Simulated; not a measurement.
# Lattice dynamics of BN (P6_3/mmc), part 2 of 2

Task: relax BN (P6_3/mmc), then find its harmonic phonons.

DFT PBEsol, scalar-relativistic, plane waves, PAW.

So far. Step 3 (Relaxing to small forces for the phonons): The forces vanish by symmetry and the pressure is 0.005 GPa, within the tolerances set. The cell now holds 9.56 Å³/atom. The relaxed cell has a = 2.504, c = 7.037 Å (conventional setting).

The database entry behind the starting cell differs from later determinations by our own check (about 0.3 % short, minor phase), so it need not match the best structure at ambient conditions.

**4. Zone-centre response**

The zone centre comes first: it holds the modes that light can see, as far as symmetry allows. The response to a homogeneous field gives the Born charges and the dielectric tensor.

input.yaml reads:

```yaml
crystal:
  lattice:
    - [2.5043293992, 0.0, 0.0]
    - [-1.2521646996, 2.1688128792, 0.0]
    - [0.0, 0.0, 7.037183396]
  atoms:
    - { symbol: B, position: [0.3333333333, 0.6666666667, 0.25] }
    - { symbol: B, position: [0.6666666667, 0.3333333333, 0.75] }
    - { symbol: "N", position: [0.3333333333, 0.6666666667, 0.75] }
    - { symbol: "N", position: [0.6666666667, 0.3333333333, 0.25] }
kpoints:
  mp_grid: { grid: [9, 9, 4] }
hamiltonian:
  xc: pbesol
scf:
  occupations: { method: fixed }
output:
  eigenvalues: true
phonons:
  method: dfpt
  dielectric: true
  rigid_motions: translations
```

Command:

```
> dft run input.yaml --threads 4 --pin off --max-ram 7168MiB --backend cpu --events-out ev --progress --plain --runs-dir out
```

Numbers of over 12 decimals in the logs are rounded to 6 here.

Log:

```text
[...]
Crystal: 4 atoms, lattice volume = 38.222 Å³
Basis set: ecut = 420 eV, 761 PW (Γ), exchange–correlation on 36×36×96 points (8 copies of the dense FFT grid, shifted against one another)
Bands: 12, of which v1, the nominal top of the filled ones, is band 8 counted from 1 (7 counted from 0)
Symmetry: 24 space group operations
k-points: 95 of 324 (irreducible under 2 space group operations, time reversal used)
[...]
SCF iter   1: F=—  HF=-1067.565211 eV  |F-HF|=—  |Δ(HF+E_count)|=         —  Δρ=8.59e-3  dr2=2.47e-2  ethr=1.77e-3  ⟨swp⟩=5.0  Hψ=5982  notcnv=0  defer=172
[...]
SCF iter   7: F=-1067.558777 eV  HF=-1067.558777 eV  |F-HF|=7.73e-12  |Δ(HF+E_count)|=  9.40e-10  Δρ=9.87e-8  dr2=2.68e-12  ethr=1.00e-12  ⟨swp⟩=7.3  Hψ=6490  notcnv=0
SCF 1 converged in 7 iterations: F = -1067.558777 eV  dr2 = 2.68e-12
[...]
NSCF: frozen V_eff on 4 k-points
DFPT response loops at Γ: preconditioner auto → Resta (q_TF=auto, 2.360 Å⁻¹)  ε∞=3.7 (no band partly filled); β = 1.00, the filter's whole step (`scf.mixing.beta` (0.50) is not read by the response loops at its default; to damp them type it under 1.00, their step now; it binds the ground state too); Broyden in place of MSR1
── the response to a field inside a basis, on 10×10×4 k-points: an SCF that follows is theirs, and a resumed run solves both again ──
Bands: 9, of which v1, the nominal top of the filled ones, is band 8 counted from 1 (7 counted from 0)
k-points: 60 of 400 (irreducible under 8 space group operations)
[...]
Eigensolver: Dense (60 Hₖ)
SCF iter   1: F=—  HF=-1067.563331 eV  |F-HF|=—  |Δ(HF+E_count)|=         —  Δρ=3.89e-4  dr2=8.16e-6  ethr=1.00e-1
[...]
SCF iter   4: F=-1067.563337 eV  HF=-1067.563337 eV  |F-HF|=1.38e-9  |Δ(HF+E_count)|=   8.97e-8  Δρ=5.63e-6  dr2=4.01e-9  ethr=4.33e-9
SCF 1 converged in 4 iterations: F = -1067.563337 eV  dr2 = 4.01e-9
[...]
SCF converged after 7 iterations
Free energy (F): -1067.558777 eV
[...]
Internal energy: -1067.558777 eV  (E = F + TS)
E sigma→0 (E₀):  -1067.558777 eV
Fermi energy:    4.067733 eV
[...]
--- Band table (eV; the first three rows and the last of 95) ---
  k-point 0: bands = [... 4 lower, 2.7589, 2.7589, 2.7787, 2.7787, 8.8244, 13.5516, 15.6075, 15.6075]
  k-point 1: bands = [... 4 lower, 2.7622, 2.7622, 2.7765, 2.7765, 9.4215, 12.6210, 15.6189, 15.6189]
  k-point 2: bands = [... 4 lower, 2.7694, 2.7694, 2.7694, 2.7694, 10.9038, 10.9038, 15.6462, 15.6462]
  k-point 94: bands = [... 4 lower, -1.1697, -1.1697, 2.2190, 2.2190, 10.4713, 10.4713, 15.1341, 15.1341]
--- Phonons (Γ-DFPT): 4 representative perturbations + reference, on 95 of 324 k-points (Σ response iterations 12) ---
  k mesh reduced under 2 symmetry operations, with k and −k counted as one. Each operation leaves every solved perturbation unchanged. A smaller set is not considered because the run solves the response to a homogeneous field
  ASR residual: 7.953e-5 → 0.000e0 eV/Å²; symmetrization residual: 1.499e-6 eV/Å²
  ASR residual per site (eV/Å²): 7.55e-6 7.55e-6 7.95e-5 7.95e-5
  Γ frequencies (cm⁻¹): 0.00 0.00 0.00 33.31 33.31 62.45 754.38 793.56 1361.81 1361.81 1361.96 1361.96
  ε∞ (high-frequency dielectric tensor):
        4.609285     0.000000     0.000000
        0.000000     4.609285     0.000000
        0.000000     0.000000     2.494320
  ε⁰ (static dielectric tensor: ions relaxed, cell fixed):
        6.280386    -0.000000    -0.000000
       -0.000000     6.280386     0.000000
       -0.000000     0.000000     2.802228
  ε⁰ − ε∞ (ionic part):
        1.671101    -0.000000    -0.000000
       -0.000000     1.671101     0.000000
       -0.000000     0.000000     0.307908
  softest optical mode at Γ: 33.31 cm⁻¹; the repairs (sum rule, projections) moved no ω² at Γ by more than (1.41 cm⁻¹)²
  Born effective charges Z* (e; rows j = field, columns β = displacement):
    site 0:
         2.71023    0.00000    0.00000
        -0.00000    2.71023    0.00000
         0.00000    0.00000    0.64438
    site 1:
         2.71023   -0.00000    0.00000
        -0.00000    2.71023    0.00000
         0.00000    0.00000    0.64438
    site 2:
        -2.71023    0.00000    0.00000
         0.00000   -2.71023    0.00000
         0.00000    0.00000   -0.64438
    site 3:
        -2.71023    0.00000    0.00000
         0.00000   -2.71023    0.00000
         0.00000    0.00000   -0.64438
  Z* charge neutrality: 7.228e-4 e pre-enforcement
  solved inside a basis spanned on kpoints, on 10×10×4 k-points, its susceptibility summed on 14×14×4: ε∞ is read to err by 1.5e-2, Z* by 1.2e-2 e (field_mesh: kpoints solves on kpoints); Z* is corrected for what the basis lacks
  optical modes at Γ without the LO–TO term, one row a degenerate level:
      ω (cm⁻¹)  modes    IR ((D/Å)²/amu)
         33.31      2             0.0000
         62.45      1             0.0000
        754.38      1             3.1402
        793.56      1             0.0000
       1361.81      2             0.0000
       1361.96      2           111.0994
  optical modes at Γ + LO–TO along q̂ = [1.0000, 0.0000, 0.0000]:
      ω (cm⁻¹)  modes    IR ((D/Å)²/amu)
         33.31      2             0.0000
         62.45      1             0.0000
        754.38      1             3.1402
        793.56      1             0.0000
       1361.81      2             0.0000
       1361.96      1            55.5497
       1589.79      1            55.5497
  optical modes at Γ + LO–TO along q̂ = [0.0000, 1.0000, 0.0000]:
      ω (cm⁻¹)  modes    IR ((D/Å)²/amu)
         33.31      2             0.0000
         62.45      1             0.0000
        754.38      1             3.1402
        793.56      1             0.0000
       1361.81      2             0.0000
       1361.96      1            55.5497
       1589.79      1            55.5497
  optical modes at Γ + LO–TO along q̂ = [0.0000, 0.0000, 1.0000]:
      ω (cm⁻¹)  modes    IR ((D/Å)²/amu)
         33.31      2             0.0000
         62.45      1             0.0000
        793.56      1             0.0000
        799.59      1             3.1402
       1361.81      2             0.0000
       1361.96      2           111.0994
```

Run time: 24 s. Hardware: 4 threads of Arm Neoverse N1, shared host; peak memory 0.47 GiB.

This step gave:

| Item | Value |
| --- | --- |
| sum-rule residual before enforcement | 7.95e-5 eV/Å² |
| miss of the charge sum rule | 7.23e-4 e |
| estimated error of the dielectric tensor | 0.01523 |
| estimated error of the Born charges | 0.01153 e |
| point group | 6/mmm |
| highest optical mode at the zone centre (no LO-TO term) | 1362 cm⁻¹ |
| lowest optical zone-centre mode | 33.31 cm⁻¹ |
| mean high-frequency dielectric constant | 3.904 |
| largest Born charge (third of the trace) | 2.022 e |
| mean static dielectric constant | 5.121 |
| top of the zone-centre spectrum with the field | 1590 cm⁻¹ |

Without the LO-TO term. Patterns of degenerate modes are one choice out of their space. The modes at Γ (shares of kinetic energy by element, %):

| mode | frequency (cm⁻¹) | symmetry | B % | N % |
| --- | --- | --- | --- | --- |
| 1 | 0.0 | acoustic | 44 | 56 |
| 2 | 0.0 | acoustic | 44 | 56 |
| 3 | 0.0 | acoustic | 44 | 56 |
| 4 | 33.3 | E2g | 44 | 56 |
| 5 | 33.3 | E2g | 44 | 56 |
| 6 | 62.5 | B1g | 44 | 56 |
| 7 | 754.4 | A2u | 56 | 44 |
| 8 | 793.6 | B1g | 56 | 44 |
| 9 | 1361.8 | E2g | 56 | 44 |
| 10 | 1361.8 | E2g | 56 | 44 |
| 11 | 1362.0 | E1u | 56 | 44 |
| 12 | 1362.0 | E1u | 56 | 44 |

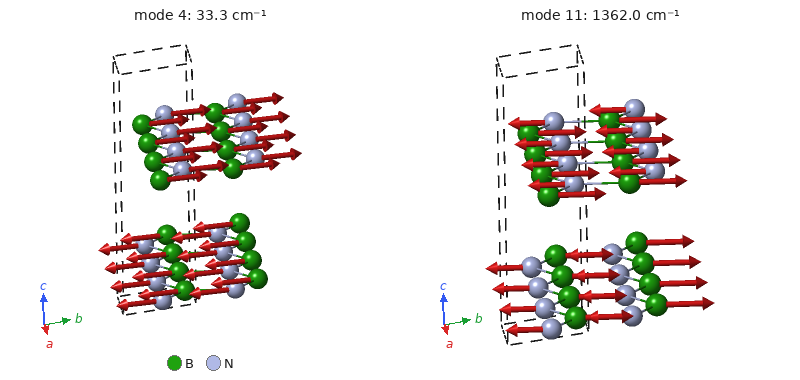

Displacement patterns of modes 4 and 11 at Γ; arrows are exaggerated. 4×2×1 cells are drawn.

Optical modes at the zone centre, without and with the macroscopic field of the longitudinal modes; each column is sorted by frequency, so a row need not hold one and the same mode. Modes with and without the field, by row:

| rank among optical modes | no field (cm⁻¹) | q along (1, 0, 0) (cm⁻¹) | q along (0, 0, 1) (cm⁻¹) |
| --- | --- | --- | --- |
| 1 | 33.3 | 33.3 | 33.3 |
| 2 | 33.3 | 33.3 | 33.3 |
| 3 | 62.5 | 62.5 | 62.5 |
| 4 | 754.4 | 754.4 | 793.6 |
| 5 | 793.6 | 793.6 | 799.6 |
| 6 | 1362 | 1362 | 1362 |
| 7 | 1362 | 1362 | 1362 |
| 8 | 1362 | 1362 | 1362 |
| 9 | 1362 | 1590 | 1362 |

Born charge (rows field, columns displacement) (e), principal values of the symmetric part by kind of site:

| atom | atoms with these values | low | middle | high | mean |
| --- | --- | --- | --- | --- | --- |
| B1 | 2 | 0.64 | 2.71 | 2.71 | 2.02 |
| N3 | 2 | -2.71 | -2.71 | -0.64 | -2.02 |

In full for N3:

```
-2.71  0.00  0.00
 0.00 -2.71  0.00
 0.00  0.00 -0.64
```

High-frequency dielectric tensor:

```
4.61 0.00 0.00
0.00 4.61 0.00
0.00 0.00 2.49
```

Static dielectric tensor (ions relaxed, fixed cell):

```
6.28 0.00 0.00
0.00 6.28 0.00
0.00 0.00 2.80
```

Transverse modes. Infrared lines, with heights relative to the strongest:

| position (cm⁻¹) | lines merged | relative intensity |
| --- | --- | --- |
| 33 | 1 | 0.0 |
| 62 | 1 | 0.0 |
| 754 | 1 | 2.8 |
| 794 | 1 | 0.0 |
| 1362 | 2 | 100 |

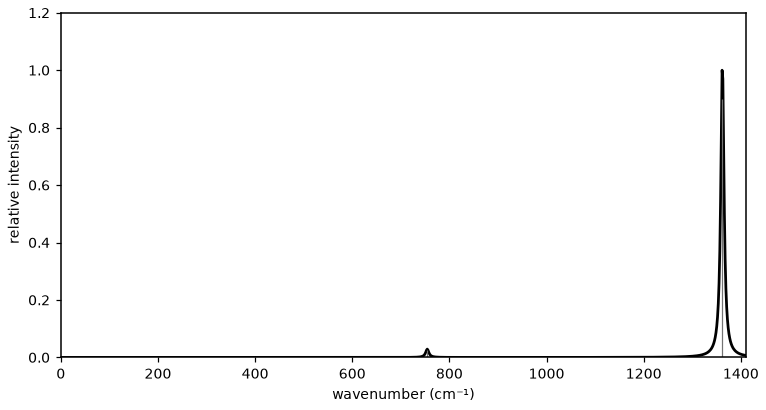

The infrared spectrum, broadened with Lorentzians of width 8 cm⁻¹; bars mark the lines.

Before it was imposed, the acoustic sum rule was missed by 8.0e-5 eV/Å² and the charge sum rule by 7.2e-4 e. Small misses are needed for a sound result but don't prove that mesh and cutoff are converged. The lowest optical mode is real, 33.3 cm⁻¹.

**5. Phonons on a q mesh**

The mesh has a single point along some directions, so zone-edge points there are not solved. Linear response on a 3×3×1 q mesh gives force constants as far as a supercell of that size would, and the tensors from the zone-centre run are typed in so that the long-range dipole term is interpolated apart.

input.yaml, the sections that differ from step 4:

```yaml
phonons:
  method: dfpt
  qmesh: [3, 3, 1]
  temperatures: { t_max: 1000, t_step: 50 }
  qpath:
    path:
      - [[0.0, 0.0, 0.0], [0.5, 0.0, 0.0], [0.33333333, 0.33333333, 0.0], [0.0, 0.0, 0.0], [0.0, 0.0, 0.5], [0.5, 0.0, 0.5], [0.33333333, 0.33333333, 0.5], [0.0, 0.0, 0.5]]
      - [[0.5, 0.0, 0.5], [0.5, 0.0, 0.0]]
      - [[0.33333333, 0.33333333, 0.5], [0.33333333, 0.33333333, 0.0]]
    npoints: 10
  non_analytic_term:
    high_frequency_dielectric_tensor: [[4.6093, 0.0, 0.0], [0.0, 4.6093, 0.0], [0.0, 0.0, 2.4943]]
    born_effective_charges:
      - { species: B, tensor: [[2.7102, 0.0, 0.0], [0.0, 2.7102, 0.0], [0.0, 0.0, 0.6444]] }
      - { species: B, tensor: [[2.7102, 0.0, 0.0], [0.0, 2.7102, 0.0], [0.0, 0.0, 0.6444]] }
      - { species: "N", tensor: [[-2.7102, 0.0, 0.0], [0.0, -2.7102, 0.0], [0.0, 0.0, -0.6444]] }
      - { species: "N", tensor: [[-2.7102, 0.0, 0.0], [0.0, -2.7102, 0.0], [0.0, 0.0, -0.6444]] }
    source: "zone-centre run at this cell"
# crystal, kpoints, hamiltonian, scf, output: as in step 4
```

Log:

```text
Warning: phonons: the dynamical matrix that this run interpolates holds no multipole term above the dipole-dipole one, and a site of this crystal is no centre of inversion, so its interpolated transverse optical and acoustic branches and sound speeds can stay off near Gamma, and the density of states and the thermodynamics with them. What a run solves at a wave vector of phonons.qpoints, Gamma apart, where the deck admits one, is free of this, and under fd what a larger phonons.supercell samples
[...]
Crystal: 4 atoms, lattice volume = 38.222 Å³
Basis set: ecut = 420 eV, 761 PW (Γ), exchange–correlation on 36×36×96 points (8 copies of the dense FFT grid, shifted against one another)
Bands: 12, of which v1, the nominal top of the filled ones, is band 8 counted from 1 (7 counted from 0)
Symmetry: 24 space group operations
k-points: 36 of 324
[...]
SCF iter   1: F=—  HF=-1067.565219 eV  |F-HF|=—  |Δ(HF+E_count)|=         —  Δρ=8.60e-3  dr2=2.47e-2  ethr=1.77e-3  ⟨swp⟩=5.0  Hψ=2252  notcnv=0  defer=66
[...]
SCF iter   7: F=-1067.558777 eV  HF=-1067.558777 eV  |F-HF|=8.19e-12  |Δ(HF+E_count)|=   1.08e-9  Δρ=1.11e-7  dr2=3.17e-12  ethr=1.00e-12  ⟨swp⟩=7.2  Hψ=2449  notcnv=0
SCF 1 converged in 7 iterations: F = -1067.558777 eV  dr2 = 3.17e-12
[...]
DFPT response loops at q = (0, 0, 0) (fractional): preconditioner auto → Resta (q_TF=auto, 2.360 Å⁻¹)  ε∞=3.7 (no band partly filled); β = 1.00, the filter's whole step (`scf.mixing.beta` (0.50) is not read by the response loops at its default; to damp them type it under 1.00, their step now; it binds the ground state too); Broyden in place of MSR1
[...]
SCF converged after 7 iterations
Free energy (F): -1067.558777 eV
[...]
Internal energy: -1067.558777 eV  (E = F + TS)
E sigma→0 (E₀):  -1067.558777 eV
Fermi energy:    4.067733 eV
[...]
--- Band table (eV; the first three rows and the last of 36) ---
  k-point 0: bands = [... 4 lower, 2.7589, 2.7589, 2.7787, 2.7787, 8.8244, 13.5516, 15.6075, 15.6075]
  k-point 1: bands = [... 4 lower, 2.7622, 2.7622, 2.7765, 2.7765, 9.4215, 12.6210, 15.6189, 15.6189]
  k-point 2: bands = [... 4 lower, 2.7694, 2.7694, 2.7694, 2.7694, 10.9038, 10.9038, 15.6462, 15.6462]
  k-point 35: bands = [... 4 lower, -3.0606, -3.0606, 4.0677, 4.0677, 8.6705, 8.6705, 15.8756, 15.8756]
--- Phonons (Γ-DFPT): 4 representative perturbations + reference (Σ response iterations 12) ---
  ASR residual: 8.816e-5 → 0.000e0 eV/Å²; symmetrization residual: 2.906e-6 eV/Å²
  ASR residual per site (eV/Å²): 3.19e-6 3.19e-6 8.82e-5 8.82e-5
[...]
--- Phonons (arbitrary-q DFPT): 3 irreducible q on the 3×3×1 mesh ---
  q = [0.0000, 0.0000, 0.0000] (star 1, of the zone-centre solve; hermiticity 1.40e-7, symmetrization 3.24e-15): -0.00 -0.00 0.00 33.31 33.31 62.45 754.38 793.56 1361.81 1361.81 1361.95 1361.95
  q = [0.0000, 0.3333, 0.0000] (star 6, 6 solved perturbations on 135 of 324 k-point pairs; hermiticity 5.54e-8, symmetrization 3.31e-15): 198.56 201.79 480.10 481.55 670.83 697.42 899.75 900.59 1283.80 1284.34 1422.05 1448.75
  q = [0.3333, 0.3333, 0.0000] (star 2, 4 solved perturbations in 384 linear systems a pass and spin channel, the states on 135 of 324 k-point pairs; hermiticity 2.01e-7, symmetrization 1.15e-7): 311.71 311.71 583.38 583.38 859.02 861.73 1058.78 1058.78 1183.81 1183.81 1275.65 1277.55
  sum rule: each row above includes the acoustic sum rule's correction from the zone centre's row sums; it moved no ω² by more than (1.31 cm⁻¹)²
  mesh force constants: q→R imaginary residual 0.00e0; ASR residual 8.816e-5 → 0.000e0 eV/Å²; symmetrization residual 6.395e-14 eV/Å²
  interpolated dispersion: 94 rows × 12 modes
  density of states and harmonic sums: on the 30×30×9 q-mesh, interpolated from the force constants of a 3×3×1 supercell (with the dipole–dipole term of supplied tensors)
  largest difference from the sums on the solved wave vectors: F 2.48e-2 eV, S 5.24e-5 and C_V 2.59e-5 eV/K
  zero-point energy: 0.612279 eV/cell   skipped modes (ω ≤ 0): 19, of them read as no rigid motion or as one in doubt: 16 (2.370e-2 modes/cell left out, lowest -21.14 cm⁻¹)   left out of the sums: 2.01e-3 of the cell's modes: C_V's classical limit lies that fraction below 3 k_B per atom; for a crystal, a wire or a layer, F and S can be off by more, and a phonons.interpolated_qmesh denser along its periods is the remedy for the sampling
```

Elapsed: 25 s, on 4 threads; peak memory 0.49 GiB; 92 s of CPU time.

Numbers from this step:

```yaml
sum_rule_residual_before_enforcement: 8.82e-5 eV/Å²
lowest_mode_on_the_q_mesh_acoustic_modes_at_gamma_apart: 33.31 cm⁻¹
highest_frequency_at_a_solved_wavevector_no_lo_to_term_at_gamma: 1449 cm⁻¹
```

Frequencies (cm⁻¹) solved at each irreducible wavevector; negative means imaginary. Frequencies by wavevector, by row:

| q in reciprocal lattice units | star | mode 1 | mode 2 | mode 3 | mode 4 | mode 10 | mode 11 | mode 12 |
| --- | --- | --- | --- | --- | --- | --- | --- | --- |
| 0 0 0 | 1 | 0 | 0 | 0 | 33.3 | 1362 | 1362 | 1362 |
| 0 0.3333 0 | 6 | 198.6 | 201.8 | 480.1 | 481.6 | 1284 | 1422 | 1449 |
| 0.3333 0.3333 0 | 2 | 311.7 | 311.7 | 583.4 | 583.4 | 1184 | 1276 | 1278 |

Symmetry leaves 3 wavevectors to solve. The lowest mode among them, the acoustic zeros apart, lies at Γ and is real, 33.3 cm⁻¹.

**6. What came out**

| Property | Result |
| --- | --- |
| space group after relaxation (within 0.01 Å) | P6_3/mmc |
| volume per atom | 9.56 Å³ |
| gap on the k-mesh | 4.38 eV |
| highest optical mode at the zone centre (no LO-TO term) | 1362 cm⁻¹ |
| top of the zone-centre spectrum with the field | 1590 cm⁻¹ |
| lowest optical zone-centre mode | 33.3 cm⁻¹ |
| mean high-frequency dielectric constant | 3.90 |
| mean static dielectric constant | 5.12 |
| largest Born charge (third of the trace) | 2.02 e |
| lowest mode on the q mesh (acoustic modes at Γ apart) | 33.3 cm⁻¹ |
| imaginary modes on the 3×3×1 q mesh | none |

The structure is a minimum as far as tested: no mode is imaginary at the 3 irreducible wavevectors of the 3×3×1 mesh, and the softest away from the acoustic zeros lies at 33 cm⁻¹. Without the field, the optical modes at Γ span 33 to 1362 cm⁻¹. With the macroscopic field of the longitudinal modes the top of the zone-centre spectrum lies at 1590 cm⁻¹, against 1362 cm⁻¹ without it. Lattice motion raises the mean dielectric constant from 3.904 to 5.121. The strongest infrared line is at 1362 cm⁻¹. The q mesh is too sparse to interpolate, so only the solved wavevectors are given. The program warns that the interpolation holds no quadrupole term, so branches close to Γ can be off in this crystal. These are harmonic frequencies at zero temperature: anharmonic shifts, linewidths and thermal expansion are left out.

Calculation against experiment:

| quantity | measured | PBEsol, PAW |
| --- | --- | --- |
| lattice constant a (Å) | 2.5069 | 2.504 (-0.1 %) |
| lattice constant c (Å) | 6.6706 | 7.037 (+5.5 %) |
| Raman mode, E2g low-frequency … (cm⁻¹) | 52.5 | 33 (-36.6 %) |
| Raman mode, E2g high-frequency in-plane … (cm⁻¹) | 1366 | 1362 (-0.3 %) |

Measured values from arxiv:2307.07533 (2023) and arxiv:1705.01298 (2017).

Verdict: The lattice constant a is off by -0.1 %: good agreement. The lattice constant c is off by +5.5 %: a clear miss. The Raman mode is off by -36.6 %: a clear miss. The Raman mode is off by -0.3 %: good agreement. The grades are ours: good and fair within 0.7 and 1.5 % for the lattice constant a, 0.8 and 2 % for the lattice constant c and 3 and 7 % for the Raman mode. Zero-point motion and thermal expansion (measured at up to 300 K) are not in the computed lattice constants and Raman mode.

[Logs are printed without paths, hosts, clocks, repeated set-up lines and the standing remarks that a program may print on its own settings, such as how far it seeks lower states.]

[Hosts, paths, dates, database ids (printed as entryN), source tags and the programs' standing remarks are cut or masked in the printed files.]
